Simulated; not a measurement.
# TaO₃: a line through an energy map

How does the energy of TaO₃ (Pm-3m, No. 221; 4 atoms in the cell) vary with strain +e along z and -e/2 along x and y, at amplitude of mode 4 (144 cm⁻¹) = −0.175 Å?

Computed with an electronic-structure code (DFT PBE, scalar-relativistic, plane waves, PAW, unless a step's input says otherwise).

11 further runs of the same task are left out: 11 set aside as unsound or not needed.

## (1) The starting structure

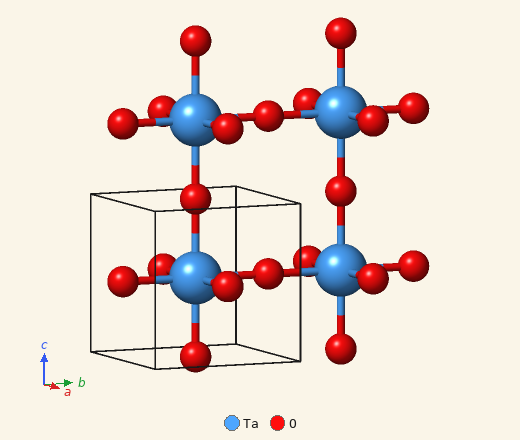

The starting structure, seen slightly off an axis (tantalum blue, oxygen red). 1×2×2 cells are drawn. Atoms on the faces are drawn again on the opposite ones.

Coordinates:

```xyz
4
Lattice="3.9562 0.0000 0.0000 0.0000 3.9562 0.0000 0.0000 0.0000 3.9562" Properties=species:S:1:pos:R:3 pbc="T T T"
Ta    1.9781    1.9781    1.9781
O     0.0000    1.9781    1.9781
O     1.9781    1.9781    0.0000
O     1.9781    0.0000    1.9781
```

It goes back to an entry of the Materials Project, which need not be the stable form.

This cell was relaxed beforehand with the same method: volume 15.48 Å³/atom, gap on the mesh none (metal), site moments up to 0.3 μB.

## (2) Plan of the line

The energy is mapped over a normal mode and a strain (zone-centre modes of the cell shown) (x along [1 0 0], y along [0 1 0], z along [0 0 1] of the conventional cell).

First coordinate, amplitude of mode 4 (144 cm⁻¹), largest displacement in the unstrained cell: 11 values from −0.292 Å. Second coordinate, strain +e along z and -e/2 along x and y: 7 values from −7.00 %.

Nothing else is relaxed (the pattern is fixed in fractional coordinates). Energies count from the relaxed high-symmetry cell. Points are written as (first, second).

The modes come from a phonon run on the reference cell, made beforehand.

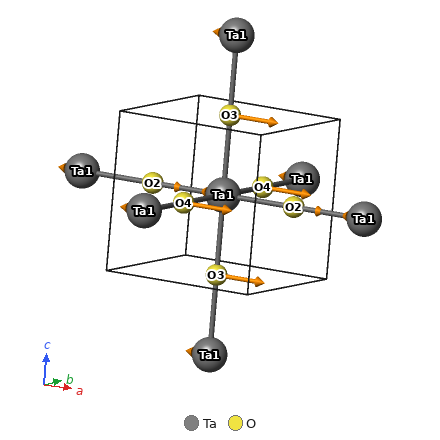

The reference structure; orange arrows give the pattern of the mode.

Displacement patterns for an amplitude of 1 (Å):

| atom | x1 | y1 | z1 |
| --- | --- | --- | --- |
| Ta1 | -0.227 | 0.000 | 0.000 |
| O2 | 0.565 | 0.000 | 0.000 |
| O3 | 1.000 | 0.000 | 0.000 |
| O4 | 1.000 | 0.000 | 0.000 |

## (3) Point (−0.175 Å, −4.67 %)

input.yaml

```yaml
crystal:
  lattice:
    - [4.0485503487, 0.0, 0.0]
    - [0.0, 4.0485503487, 0.0]
    - [0.0, 0.0, 3.7714203815]
  atoms:
    - { symbol: Ta, position: [0.5100442132, 0.5, 0.5] }
    - { symbol: O, position: [-0.0250291137, 0.5, 0.5], spin: 0.35 }
    - { symbol: O, position: [0.4557147857, 0.5, 0.0], spin: 0.35 }
    - { symbol: O, position: [0.4557147857, 0.0, 0.5], spin: 0.35 }
basis:
  ecutwfc: 520.0
kpoints:
  mp_grid: { grid: [10, 10, 10] }
hamiltonian:
  xc: pbe
scf:
  occupations: { method: gaussian, width: 0.15 }
output:
  forces: true
  stress: true
  eigenvalues: true
  populations: true
magnetization:
  spin_polarized: true
```

Run with:

```sh
$ dft run input.yaml --threads 4 --pin off --max-ram 8192MiB --backend cpu --events-out ev --progress --plain --runs-dir out
```

The log of the run, cut to the lines that bear on the results:

```text
Warning: RAYON_NUM_THREADS=4 ignored (pool sized by the plan → 4); use --threads N
[...]
Pseudopotentials: kind: paw
Pseudopotential: Ta, paw, valence charge 13, recommended cutoff 420 eV (normal), Ta.paw
Pseudopotential: O, paw, valence charge 6, recommended cutoff 420 eV (normal), O.paw
Functional definition: PBE
[...]
Crystal: 4 atoms, lattice volume = 61.816 Å³
Basis set: ecut = 520 eV, 1671 PW (Γ), exchange–correlation on 64×64×60 points (8 copies of the dense FFT grid, shifted against one another)
Bands: 21, of which v1, the nominal top of the filled ones, is band 16 counted from 1 (15 counted from 0)
Symmetry: 4 space group operations
Space group: Pmm2 (ITA 25), of the structure as read, at distance tolerance 4.0e-5 Å
Magnetic group: BNS 25.57 (UNI 155), of the structure as read, at distance tolerance 4.0e-5 Å
k-points: 216 of 1000 (time reversal used)
[...]
Starting moments: Σ|m| = 1.05 μB on 3 of 4 sites
[...]
SCF iter   1: F=—  HF=-11631.472951 eV  |F-HF|=—  |Δ(HF+E_count)|=         —  Δρ=3.56e-2 (↑3.27e-2 ↓3.56e-2)  dr2=2.80e0  dr2_m=7.46e-2  M=0.438 μB ∫|m|=0.567 μB  β_m=0.30  ethr=3.10e-3  ⟨swp⟩=5.3  Hψ=43657  notcnv=0
[...]
spin=Collinear: Kerker preconditioning applied to the charge; magnetization (m = ρ↑ − ρ↓) channel mixes plain (no charge-response kernel on spin).
[...]
SCF iter  13: F=-11635.897564 eV  HF=-11635.897564 eV  |F-HF|=2.33e-8  |Δ(HF+E_count)|=   1.22e-8  Δρ=4.52e-6 (↑1.98e-6 ↓4.52e-6)  dr2=2.69e-8  dr2_m=1.24e-9  M=0.958 μB ∫|m|=1.146 μB  ethr=4.29e-11  ⟨swp⟩=7.5  Hψ=35419  notcnv=0
[...]
SCF converged after 13 iterations
Magnetization: 0.9578 μB (15.9789 up, 15.0211 down)
Absolute magnetization: 1.1458 μB (∫|ρ↑−ρ↓|, with the PAW one-centre terms)
Spin contamination: 0.0072 ħ² per cell (⟨S²⟩ above its minimum at these occupations)
Per-site moments (μB) at R_I (Å): [(-0.03483533938147062, 0.776440105855811), (0.29061111031845643, 0.776440105855811), (0.22127693726598024, 0.7831291925437087), (0.4110607647812057, 0.8399284411784715)]
Free energy (F): -11635.897564 eV
[...]
E sigma→0 (E₀):  -11635.883894 eV
Entropy (-TS):   -0.027340 eV (-6.835 meV/atom)
Fermi energy:    4.064223 eV
[...]
--- Forces (eV/Å), atoms counted from 1 ---
  atom   1  Ta    -0.34347073     0.00000000     0.00000000
  atom   2  O      0.05812216     0.00000000     0.00000000
  atom   3  O     -0.21073129     0.00000000     0.00000000
  atom   4  O      0.49615075     0.00000000     0.00000000
[...]
--- Stress (GPa, compression-positive) ---
       -3.386387       0.000000       0.000000
        0.000000      -8.758689       0.000000
        0.000000       0.000000      18.976349
  P = ⅓ Tr σ = 2.2771 GPa (22.771 kbar)
--- Band table (eV; the first three rows and the last of 432) ---
  k-point 0 ↑: bands = ["-62.8690", "-29.5023", "-29.4190", "-29.3719", "-13.7003", "-12.8863", "-12.5791", "1.4465", "1.5992", "1.8689", "2.8850", "2.8990", "2.9546", "3.1444", "3.2171", "3.2497", "7.2043", "7.8100", "8.1463", "10.5506", "11.3198"]
[...]
--- Löwdin populations: 4 sites ---
  site symbol       q [e]    m [muB]
     0     Ta     11.2320    -0.1276
     1      O      6.5486     0.3525
     2      O      6.5428     0.2587
     3      O      6.5462     0.4807
  spilling = 0.004209 (of n_electrons = 31.000000)
```

It took 36 s on 4 threads of Arm Neoverse V1, shared host; peak memory 0.93 GiB.

That is 0.28 eV from the zero.

## (4) The run at (−0.175 Å, −2.33 %)

input.yaml: that of step 3 with these lines changed.

```diff
@@ -2,5 +2,5 @@
   lattice:
-    - [4.0485503487, 0.0, 0.0]
-    - [0.0, 4.0485503487, 0.0]
-    - [0.0, 0.0, 3.7714203815]
+    - [4.0022631165, 0.0, 0.0]
+    - [0.0, 4.0022631165, 0.0]
+    - [0.0, 0.0, 3.863994846]
   atoms:
```

Run with:

```sh
$ dft run input.yaml --threads 4 --pin off --max-ram 8192MiB --backend cpu --events-out ev --progress --plain --runs-dir out
```

The log of the run, cut to the lines that bear on the results:

```text
Warning: RAYON_NUM_THREADS=4 ignored (pool sized by the plan → 4); use --threads N
[...]
Pseudopotentials: kind: paw
Pseudopotential: Ta, paw, valence charge 13, recommended cutoff 420 eV (normal), Ta.paw
Pseudopotential: O, paw, valence charge 6, recommended cutoff 420 eV (normal), O.paw
Functional definition: PBE
[...]
Crystal: 4 atoms, lattice volume = 61.894 Å³
Basis set: ecut = 520 eV, 1679 PW (Γ), exchange–correlation on 60×60×60 points (8 copies of the dense FFT grid, shifted against one another)
Bands: 21, of which v1, the nominal top of the filled ones, is band 16 counted from 1 (15 counted from 0)
Symmetry: 4 space group operations
Space group: Pmm2 (ITA 25), of the structure as read, at distance tolerance 4.0e-5 Å
Magnetic group: BNS 25.57 (UNI 155), of the structure as read, at distance tolerance 4.0e-5 Å
k-points: 216 of 1000 (time reversal used)
[...]
Fermi energy:    4.021244 eV
[...]
--- Forces (eV/Å), atoms counted from 1 ---
  atom   1  Ta    -0.90914149     0.00000000     0.00000000
  atom   2  O      0.38173513     0.00000000    -0.00000000
  atom   3  O      0.11192425     0.00000000    -0.00000000
  atom   4  O      0.41545087     0.00000000    -0.00000000
[...]
--- Stress (GPa, compression-positive) ---
        0.618498       0.000000      -0.000000
        0.000000      -5.506320       0.000000
       -0.000000       0.000000       7.351185
  P = ⅓ Tr σ = 0.8211 GPa (8.211 kbar)
--- Band table (eV; the first three rows and the last of 432) ---
  k-point 0 ↑: bands = ["-62.9000", "-29.4729", "-29.4668", "-29.4110", "-13.5608", "-12.8898", "-12.6829", "1.5260", "1.6871", "1.7284", "2.8474", "2.8858", "2.9456", "3.1633", "3.2033", "3.2241", "7.1793", "7.8447", "8.0015", "10.6870", "11.5239"]
[...]
--- Löwdin populations: 4 sites ---
  site symbol       q [e]    m [muB]
     0     Ta     11.2309    -0.1247
     1      O      6.5444     0.3110
     2      O      6.5478     0.3093
     3      O      6.5470     0.4319
  spilling = 0.004193 (of n_electrons = 31.000000)
```

It took 34 s on 4 threads of Arm Neoverse V1, shared host; peak memory 0.92 GiB.

On the map this point reads 0.12 eV.

## (5) Changed: mp_grid.grid [15, 15, 15], xc pbesol

input.yaml: that of step 4 with these lines changed.

```diff
@@ -13,5 +13,5 @@
 kpoints:
-  mp_grid: { grid: [10, 10, 10] }
+  mp_grid: { grid: [15, 15, 15] }
 hamiltonian:
-  xc: pbe
+  xc: pbesol
 scf:
@@ -20,5 +20,4 @@
   forces: true
+  eigenvalues: true
   stress: true
-  eigenvalues: true
-  populations: true
 magnetization:
```

Run with:

```sh
$ dft run input.yaml --threads 4 --pin off --max-ram 8192MiB --backend cpu --events-out ev --progress --plain --runs-dir out
```

The log of the run:

```text
Warning: RAYON_NUM_THREADS=4 ignored (pool sized by the plan → 4); use --threads N
Engine: dft, aarch64-unknown-linux-gnu
Pseudopotentials: kind: paw
Pseudopotential: Ta, paw, valence charge 13, recommended cutoff 420 eV (normal), Ta.paw
Pseudopotential: O, paw, valence charge 6, recommended cutoff 420 eV (normal), O.paw
Functional definition: PBEsol
  exchange = pbesol_x
  correlation = pbesol_c
Crystal: 4 atoms, lattice volume = 61.894 Å³
Basis set: ecut = 520 eV, 1679 PW (Γ), exchange–correlation on 60×60×60 points (8 copies of the dense FFT grid, shifted against one another)
Bands: 21, of which v1, the nominal top of the filled ones, is band 16 counted from 1 (15 counted from 0)
Symmetry: 4 space group operations
Space group: Pmm2 (ITA 25), of the structure as read, at distance tolerance 4.0e-5 Å
Magnetic group: BNS 25.57 (UNI 155), of the structure as read, at distance tolerance 4.0e-5 Å
k-points: 512 of 3375 (time reversal used)
Non-local potential: Ta, projectors of the file, l = 0: 3, l = 1: 2, l = 2: 2, l = 3: 1
Non-local potential: O, projectors of the file, l = 0: 2, l = 1: 2, l = 2: 1
PAW form: soft (Blöchl's): semilocal exchange-correlation on the pseudo side does not see the compensation charge
PAW frozen core: Ta, regenerated for the run's functional, and the local potential with it (the file was generated under x = pbe(κ = 0.804, μ = 0.2195149727645171), c = pbe(β = 0.06672455060314922))
PAW frozen core: O, regenerated for the run's functional, and the local potential with it (the file was generated under x = pbe(κ = 0.804, μ = 0.2195149727645171), c = pbe(β = 0.06672455060314922))
PAW one-centre angular grid: Ta, 590 points (default); XC on 64 Gauss nodes
PAW one-centre angular grid: O, 110 points (default); XC on 64 Gauss nodes
Initial density: superposition of atomic densities (chi_scale 0.1, normalization cell, long waves kept (reshape's long-wave potential 0.00 eV rms))
Starting moments: Σ|m| = 1.05 μB on 3 of 4 sites
Initial wavefunctions: pseudopotential atomic-orbital guess
Functional: x = pbesol(κ = 0.804, μ = 0.12345679012345678), c = pbesol(β = 0.046)
SCF iter   1: F=—  HF=-11486.703613 eV  |F-HF|=—  |Δ(HF+E_count)|=         —  Δρ=3.75e-2 (↑3.75e-2 ↓3.56e-2)  dr2=3.09e0  dr2_m=8.62e-2  M=0.383 μB ∫|m|=0.509 μB  β_m=0.30  ethr=3.10e-3  ⟨swp⟩=5.3  Hψ=103324  notcnv=0
Mixer restart at iter 1: flushing history
preconditioner: auto → Kerker (q_TF=auto, 2.431 Å⁻¹)  [metal: Δε(μ)=0.001 eV  Ē_g=11.597 eV  σ=0.150 eV  W_gap=0.01  n_scr=18 (ndim 8)  ℏωp=22.6 eV  f_vac=0.131  D(μ)=2.52/eV (n_scr^D=18)]
spin=Collinear: Kerker preconditioning applied to the charge; magnetization (m = ρ↑ − ρ↓) channel mixes plain (no charge-response kernel on spin).
SCF iter   2: F=—  HF=-11487.188783 eV  |F-HF|=—  |Δ(HF+E_count)|=   4.85e-1  Δρ=2.46e-2 (↑1.92e-2 ↓2.46e-2)  dr2=1.06e0  dr2_m=3.62e-2  M=0.428 μB ∫|m|=0.545 μB  β_m=0.47  ethr=3.10e-3  ⟨swp⟩=2.0  Hψ=33763  notcnv=0  defer=916
SCF iter   3: F=—  HF=-11489.561790 eV  |F-HF|=—  |Δ(HF+E_count)|=    2.37e0  Δρ=1.17e-2 (↑1.02e-2 ↓1.17e-2)  dr2=3.13e-1  dr2_m=3.62e-3  M=0.524 μB ∫|m|=0.632 μB  β_m=0.73  ethr=3.10e-3  ⟨swp⟩=2.5  Hψ=30630  notcnv=0  defer=1024
SCF iter   4: F=—  HF=-11490.258006 eV  |F-HF|=—  |Δ(HF+E_count)|=   6.96e-1  Δρ=6.56e-3 (↑6.56e-3 ↓3.93e-3)  dr2=5.03e-2  dr2_m=8.71e-3  M=0.699 μB ∫|m|=0.818 μB  β_m=0.87  ethr=1.01e-3  ⟨swp⟩=2.7  Hψ=44076  notcnv=0  defer=1024
SCF iter   5: F=—  HF=-11490.273319 eV  |F-HF|=—  |Δ(HF+E_count)|=         —  Δρ=2.93e-3 (↑1.88e-3 ↓2.93e-3)  dr2=7.98e-3  dr2_m=2.57e-3  M=0.849 μB ∫|m|=1.007 μB  β_m=0.87  ethr=1.62e-4  ⟨swp⟩=2.2  Hψ=36768  notcnv=0  defer=1024
Mixer restart at iter 5: flushing history
SCF iter   6: F=—  HF=-11490.276937 eV  |F-HF|=—  |Δ(HF+E_count)|=   3.62e-3  Δρ=1.85e-3 (↑1.85e-3 ↓1.15e-3)  dr2=3.02e-3  dr2_m=1.02e-3  M=0.876 μB ∫|m|=1.045 μB  β_m=0.93  ethr=2.57e-5  ⟨swp⟩=2.3  Hψ=30948  notcnv=0  defer=1024
SCF iter   7: F=—  HF=-11490.279792 eV  |F-HF|=—  |Δ(HF+E_count)|=   2.85e-3  Δρ=9.48e-4 (↑5.30e-4 ↓9.48e-4)  dr2=1.13e-3  dr2_m=1.00e-4  M=0.894 μB ∫|m|=1.073 μB  β_m=0.94  ethr=9.74e-6  ⟨swp⟩=2.0  Hψ=32463  notcnv=0  defer=1024
SCF iter   8: F=—  HF=-11490.281727 eV  |F-HF|=—  |Δ(HF+E_count)|=   1.94e-3  Δρ=2.53e-4 (↑1.58e-4 ↓2.53e-4)  dr2=1.37e-4  dr2_m=1.11e-5  M=0.905 μB ∫|m|=1.090 μB  β_m=0.97  ethr=3.65e-6  ⟨swp⟩=2.0  Hψ=32637  notcnv=0  defer=1024
SCF iter   9: F=—  HF=-11490.282118 eV  |F-HF|=—  |Δ(HF+E_count)|=   3.91e-4  Δρ=1.50e-4 (↑1.50e-4 ↓9.00e-5)  dr2=3.34e-5  dr2_m=3.91e-6  M=0.904 μB ∫|m|=1.088 μB  β_m=0.99  ethr=4.42e-7  ⟨swp⟩=2.0  Hψ=31289  notcnv=0  defer=1024
SCF iter  10: F=—  HF=-11490.282385 eV  |F-HF|=—  |Δ(HF+E_count)|=   2.67e-4  Δρ=7.51e-5 (↑5.55e-5 ↓7.51e-5)  dr2=5.57e-6  dr2_m=9.73e-7  M=0.903 μB ∫|m|=1.087 μB  β_m=0.97  ethr=1.08e-7  ⟨swp⟩=2.0  Hψ=32418  notcnv=0  defer=1024
SCF iter  11: F=—  HF=-11490.282396 eV  |F-HF|=—  |Δ(HF+E_count)|=   1.08e-5  Δρ=3.61e-5 (↑1.38e-5 ↓3.61e-5)  dr2=9.73e-7  dr2_m=2.58e-7  M=0.902 μB ∫|m|=1.086 μB  β_m=0.98  ethr=1.80e-8  ⟨swp⟩=2.0  Hψ=32660  notcnv=0  defer=1024
SCF iter  12: F=—  HF=-11490.282396 eV  |F-HF|=—  |Δ(HF+E_count)|=   4.75e-7  Δρ=1.01e-5 (↑1.01e-5 ↓7.04e-6)  dr2=1.03e-7  dr2_m=4.06e-9  M=0.902 μB ∫|m|=1.086 μB  β_m=0.99  ethr=3.14e-9  ⟨swp⟩=2.0  Hψ=32268  notcnv=0  defer=1024
SCF iter  13: F=—  HF=-11490.282397 eV  |F-HF|=—  |Δ(HF+E_count)|=   1.43e-7  Δρ=5.42e-6 (↑3.23e-6 ↓5.42e-6)  dr2=2.98e-8  dr2_m=3.68e-9  M=0.902 μB ∫|m|=1.086 μB  β_m=1.00  ethr=3.33e-10  ⟨swp⟩=2.0  Hψ=32022  notcnv=0  defer=1024
SCF iter  14: F=—  HF=-11490.282397 eV  |F-HF|=—  |Δ(HF+E_count)|=   1.29e-8  Δρ=6.11e-7 (↑6.11e-7 ↓5.54e-7)  dr2=9.18e-10  dr2_m=2.65e-11  M=0.902 μB ∫|m|=1.085 μB  β_m=1.00  ethr=9.60e-11  ⟨swp⟩=2.0  Hψ=31574  notcnv=0  defer=1024
SCF iter  15: F=-11490.282397 eV  HF=-11490.282397 eV  |F-HF|=4.55e-11  |Δ(HF+E_count)|=  6.00e-11  Δρ=2.28e-7 (↑2.28e-7 ↓2.05e-7)  dr2=1.20e-10  dr2_m=3.57e-12  M=0.902 μB ∫|m|=1.085 μB  ethr=2.96e-12  ⟨swp⟩=6.7  Hψ=72384  notcnv=0
SCF 1 converged in 15 iterations: F = -11490.282397 eV  dr2 = 1.20e-10
SCF converged after 15 iterations
Magnetization: 0.9020 μB (15.9510 up, 15.0490 down)
Absolute magnetization: 1.0855 μB (∫|ρ↑−ρ↓|, with the PAW one-centre terms)
Spin contamination: 0.0062 ħ² per cell (⟨S²⟩ above its minimum at these occupations)
Per-site moments (μB) at R_I (Å): [(-0.03275062381950216, 0.7675630361953877), (0.255355909274982, 0.7675630361953877), (0.25930852334811244, 0.8019804679185878), (0.3595949994935993, 0.8303255069329591)]
Free energy (F): -11490.282397 eV
Harris-Foulkes:  -11490.282397 eV  (|F-HF|=4.55e-11)
Internal energy: -11490.255599 eV  (E = F + TS)
E sigma→0 (E₀):  -11490.268998 eV
Entropy (-TS):   -0.026797 eV (-6.699 meV/atom)
Fermi energy:    3.896895 eV
--- Per-component energies (eV) ---
  E_band       = -349.877225
  E_kinetic    = 878.546788
  E_local      = -2566.916834  (includes V_loc(G=0)·N_el)
  E_nonlocal   = 163.087858
  E_hartree    = 937.116426
  E_xc         = -430.339211
  E_vxc        = -477.208084  (∫ρ·V_xc dr)
  E_paw        = -8729.082811  (= ΣΔE_a)
  E_vpaw       = -221.622202  (= ΣTr[D̂ρ^β])
  E_aug_tail   = 0.002340  (compensation charges beyond the density's cutoff)
  E_ewald      = -1742.989666
  E_core_change = 0.319510  (= ΣΔE_core)
  E_smearing   = -0.026797  (= −TS)
  E_closure    = -0.000000  (closes the sum)
  Σ components = -11490.282397   (vs F -11490.282397, Δ=0.00e0)
--- Forces (eV/Å), atoms counted from 1 ---
  atom   1  Ta    -0.90372661     0.00000000     0.00000000
  atom   2  O      0.29321727     0.00000000    -0.00000000
  atom   3  O      0.15605192     0.00000000    -0.00000000
  atom   4  O      0.45445520     0.00000000    -0.00000000
  max |Σ_I F_I| component: 2.23e-6 eV/Å
--- Stress (GPa, compression-positive) ---
       -3.616866       0.000000       0.000000
        0.000000      -9.826590       0.000000
        0.000000       0.000000       2.951280
  P = ⅓ Tr σ = -3.4974 GPa (-34.974 kbar)
--- Band table (eV; the first three rows and the last of 1024) ---
  k-point 0 ↑: bands = ["-62.9511", "-29.5457", "-29.5412", "-29.4788", "-13.5980", "-12.9056", "-12.7034", "1.3887", "1.5455", "1.5938", "2.7216", "2.7520", "2.8293", "3.0525", "3.1030", "3.1039", "6.9708", "7.6471", "7.8021", "10.5224", "11.3856"]
  k-point 1 ↑: bands = ["-62.9511", "-29.5480", "-29.5447", "-29.4786", "-13.5630", "-12.8885", "-12.7020", "1.3860", "1.4044", "1.5990", "2.6040", "2.7177", "2.8886", "2.9748", "3.0236", "3.1701", "7.1049", "7.6535", "7.8081", "10.5821", "11.4045"]
  k-point 2 ↑: bands = ["-62.9510", "-29.5641", "-29.5445", "-29.4779", "-13.4716", "-12.8308", "-12.6971", "1.0216", "1.3771", "1.5897", "2.4176", "2.6746", "2.8128", "2.9015", "2.9256", "3.1495", "7.4485", "7.6861", "7.9102", "10.7506", "11.4378"]
  k-point 511 ↓: bands = ["-62.9867", "-29.7077", "-29.6637", "-29.6032", "-11.4505", "-11.3401", "-11.3214", "-1.3313", "-0.9542", "-0.7672", "0.1377", "0.1489", "0.4792", "4.4886", "4.5549", "4.6006", "10.7602", "10.8344", "11.0400", "13.7792", "15.5656"]
```

Run time: 73 s. Hardware: 4 threads of Arm Neoverse V1, shared host; peak memory 1.7 GiB.

| run | ending | energy change | pressure (GPa) | gap (eV) | abs. moment (μB) | force (eV/Å) | cycles | time |
| --- | --- | --- | --- | --- | --- | --- | --- | --- |
| step 4 | converged | - | 0.8 | 0.00 | 1.11 | 0.91 | 13 | 34 s |
| variant | converged | not comparable | -3.5 | 0.00 | 1.09 | 0.90 | 15 | 73 s |

After a change of functional the difference of the totals has no physical meaning; the pressure goes from 0.8 to -3.5 GPa. The k-point mesh changed too. Cost: 15 SCF cycles against 13, 73 s against 34 s.

## (6) Grid point (−0.175 Å, 0.00 %)

input.yaml: that of step 4 with these lines changed.

```diff
@@ -2,5 +2,5 @@
   lattice:
-    - [4.0022631165, 0.0, 0.0]
-    - [0.0, 4.0022631165, 0.0]
-    - [0.0, 0.0, 3.863994846]
+    - [3.956173693, 0.0, 0.0]
+    - [0.0, 3.956173693, 0.0]
+    - [0.0, 0.0, 3.956173693]
   atoms:
```

Run with:

```sh
$ dft run input.yaml --threads 4 --pin off --max-ram 8192MiB --backend cpu --events-out ev --progress --plain --runs-dir out
```

The log of the run, cut to the lines that bear on the results:

```text
Warning: RAYON_NUM_THREADS=4 ignored (pool sized by the plan → 4); use --threads N
[...]
Pseudopotentials: kind: paw
Pseudopotential: Ta, paw, valence charge 13, recommended cutoff 420 eV (normal), Ta.paw
Pseudopotential: O, paw, valence charge 6, recommended cutoff 420 eV (normal), O.paw
Functional definition: PBE
[...]
Crystal: 4 atoms, lattice volume = 61.919 Å³
Basis set: ecut = 520 eV, 1743 PW (Γ), exchange–correlation on 60×60×60 points (8 copies of the dense FFT grid, shifted against one another)
Bands: 21, of which v1, the nominal top of the filled ones, is band 16 counted from 1 (15 counted from 0)
Symmetry: 8 space group operations
Space group: P4mm (ITA 99), of the structure as read, at distance tolerance 4.0e-5 Å
Magnetic group: BNS 99.163 (UNI 823), of the structure as read, at distance tolerance 4.0e-5 Å
k-points: 126 of 1000 (time reversal used)
[...]
Fermi energy:    4.012278 eV
[...]
--- Forces (eV/Å), atoms counted from 1 ---
  atom   1  Ta    -1.38062048    -0.00000000     0.00000000
  atom   2  O      0.73545293    -0.00000000     0.00000000
  atom   3  O      0.32255577     0.00000000     0.00000000
  atom   4  O      0.32255577    -0.00000000     0.00000000
[...]
--- Stress (GPa, compression-positive) ---
        5.290785       0.000000       0.000000
        0.000000      -1.756032       0.000000
        0.000000       0.000000      -1.756032
  P = ⅓ Tr σ = 0.5929 GPa (5.929 kbar)
--- Band table (eV; the first three rows and the last of 252) ---
  k-point 0 ↑: bands = ["-62.9045", "-29.5050", "-29.4288", "-29.4288", "-13.5182", "-12.8404", "-12.7665", "1.6037", "1.6037", "1.7696", "2.8237", "2.8237", "2.9886", "3.1746", "3.1746", "3.2483", "7.1697", "7.8993", "7.8993", "10.7352", "11.5333"]
[...]
--- Löwdin populations: 4 sites ---
  site symbol       q [e]    m [muB]
     0     Ta     11.2307    -0.1245
     1      O      6.5419     0.2790
     2      O      6.5487     0.3843
     3      O      6.5487     0.3843
  spilling = 0.004190 (of n_electrons = 31.000000)
```

Wall time 20 s (4 threads of Arm Neoverse V1, shared host); peak memory 0.71 GiB.

Energy on the map's scale: 0.09 eV.

(Part 1 of 2 ends here.)
